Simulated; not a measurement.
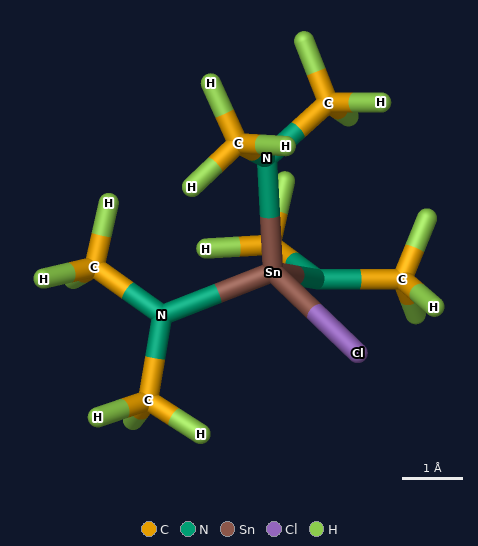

Fig. 1: The structure as given in the input (stick view, seen at a tilt). Sticks mark near contacts. Bond lengths as drawn: Cl–Sn 2.34 Å, C–H 1.09 to 1.10 Å, C–N 1.44 Å and N–Sn 2.00 to 2.01 Å.

## C₆H₁₈ClN₃Sn (charge −3): single-point calculation

The run: single-point calculation of C₆H₁₈ClN₃Sn, charge −3, multiplicity 2. Method and program: UKS revPBE0/def2-TZVP.

Some settings of this run were made unusual or wrong on purpose. The geometry comes from this level: PBE0-D4/def2-TZVP.

Log
```
Functional definition: revPBE0
  name "revPBE0"
  cite "Zhang & Yang, Phys. Rev. Lett. 80, 890 (1998) doi:10.1103/PhysRevLett.80.890"
  cite "Adamo & Barone, J. Chem. Phys. 110, 6158 (1999) doi:10.1063/1.478522"
  cite "Perdew, Burke & Ernzerhof, Phys. Rev. Lett. 77, 3865 (1996) doi:10.1103/PhysRevLett.77.3865"
  parameter a = 0.25
  parameter kappa = 1.245
  parameter beta = 0.06672455060314922
  exchange = (1 - a)*pbe_x(kappa = kappa, mu = beta*pi^2/3) + a*exact_x
  correlation = pbe_c(beta = beta)
3066 factors; their error is unknown
mean field evaluation 1: about -29312.4881 eV, gradient 4.8e1 eV
mean field evaluation 2: about -29292.3055 eV, gradient 8.0e1 eV
mean field evaluation 4: about -29321.2598 eV, gradient 2.2e1 eV
mean field evaluation 8: about -29324.4636 eV, gradient 6.7e-1 eV
mean field evaluation 16: about -29324.7016 eV, gradient 8.3e-1 eV
mean field evaluation 32: about -29278.0946 eV, gradient 9.4e1 eV
mean field evaluation 64: about -29324.8986 eV, gradient 2.6e-2 eV
mean field evaluation 96: about -29323.0980 eV, gradient 1.5e1 eV
mean field evaluation 128: about -29324.8987 eV, gradient 3.3e-4 eV
mean field evaluation 160: about -29324.4691 eV, gradient 2.6e0 eV
mean field evaluation 192: about -29324.5137 eV, gradient 7.7e-1 eV
mean field -29324.90651967 eV, -1077.6704374623 hartree, gradient 4.1e-6 eV, S^2 1.601035; 12 other end points of the search recorded, 0 dependent functions left out
reference -29324.90658360 eV, -1077.6704398116 hartree; 59, 58 occupied and 415, 416 virtual orbitals, 3066 factors
Total energy: -29324.90658360 eV, -1077.6704398116 hartree
```

The run was set up as follows.

Input
```yaml
crystal:
  periodic: [false, false, false]
  atoms:
    - {symbol: C, position_ang: [-1.785322, 1.055309, 1.668372]}
    - {symbol: N, position_ang: [-0.420303, 0.630549, 1.860572]}
    - {symbol: C, position_ang: [-0.159303, 0.087077, 3.170236]}
    - {symbol: Sn, position_ang: [0.650277, 0.018705, 0.289212]}
    - {symbol: Cl, position_ang: [2.888941, 0.035695, 0.969673]}
    - {symbol: N, position_ang: [0.243327, 1.345750, -1.160671]}
    - {symbol: C, position_ang: [0.466181, 2.748607, -0.899629]}
    - {symbol: C, position_ang: [0.506277, 0.971940, -2.529510]}
    - {symbol: N, position_ang: [0.315408, -1.872790, -0.292844]}
    - {symbol: C, position_ang: [-1.043823, -2.255618, -0.585302]}
    - {symbol: C, position_ang: [1.300670, -2.612798, -1.039899]}
    - {symbol: H, position_ang: [-1.931615, 1.440249, 0.656366]}
    - {symbol: H, position_ang: [-2.515493, 0.246119, 1.833162]}
    - {symbol: H, position_ang: [-2.034131, 1.862551, 2.370849]}
    - {symbol: H, position_ang: [-0.765312, -0.804744, 3.395039]}
    - {symbol: H, position_ang: [0.893625, -0.183737, 3.274246]}
    - {symbol: H, position_ang: [-0.382151, 0.837836, 3.940131]}
    - {symbol: H, position_ang: [1.495632, 3.069864, -1.121001]}
    - {symbol: H, position_ang: [0.258934, 2.982574, 0.147352]}
    - {symbol: H, position_ang: [-0.208255, 3.357499, -1.516521]}
    - {symbol: H, position_ang: [0.331311, -0.096700, -2.677701]}
    - {symbol: H, position_ang: [-0.171302, 1.512162, -3.204048]}
    - {symbol: H, position_ang: [1.535594, 1.195315, -2.851167]}
    - {symbol: H, position_ang: [-1.192750, -3.320976, -0.363005]}
    - {symbol: H, position_ang: [-1.326666, -2.099526, -1.639276]}
    - {symbol: H, position_ang: [-1.749184, -1.695295, 0.035017]}
    - {symbol: H, position_ang: [2.309153, -2.295435, -0.767407]}
    - {symbol: H, position_ang: [1.219704, -3.683859, -0.810340]}
    - {symbol: H, position_ang: [1.190981, -2.504726, -2.131610]}
basis:
  gaussian: {orbitals: def2-TZVP}
total_charge: -3
magnetization: {spin_polarized: true, initial_magnetization: 1}
hamiltonian: {xc: {name: revPBE0}}
```

Run as:
```bash
dft run in.yaml --threads 11 --pin off --events-out ev --progress --plain --max-ram 110592MiB --backend cuda --devices 0, --max-vram 75GiB
```

Outcome

| quantity | value |
| --- | --- |
| outcome | converged |
| total energy | −29324.9066 eV |
| ⟨S²⟩ | 1.601 |
| SCF solution under orbital rotations | stable |
| hardware | 11 CPU threads, shared host |
| wall time | 17 s (CPU time 51 s) |
| peak memory | 1.9 GiB |

Diagnosis

This input holds a deliberate fault: charge. The program still converged, but the numbers can't be taken as results for the intended system. ⟨S²⟩ is 1.60 against 0.75 for a pure state: the solution is spin-contaminated.

Hardware: one NVIDIA H100 GPU, with 11 threads of AMD EPYC 7R13. The machine was shared, and the program was a development build.
